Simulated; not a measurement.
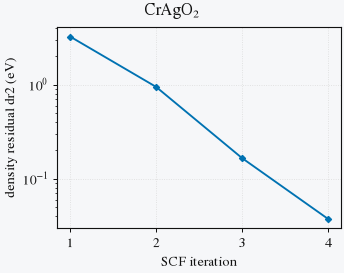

The plot shows the SCF iterations of a calculation: density residual dr2.

System: CrAgO$_{2}$ (R-3m, 4 atoms in the cell).
Method: DFT PBE+U, scalar-relativistic, plane waves, PAW; cutoff 420 eV, 10×10×10 k-mesh, Gaussian smearing of 0.05 eV, non-collinear spins, U = 3.7 eV on Cr d.

**Was self-consistency reached?**

It was still iterating, at step 4, when the time limit ended it. The residual is still falling at the last step (down to 0.04).

**What is the residual at the start and at the end?**

It starts near 3 and ends near 0.04 eV.

Cost: the PBE+U single point behind this was stopped at its time limit after 2 min of wall time on 4 threads of Intel Xeon Platinum 8375C (Ice Lake). Shared host; development build.
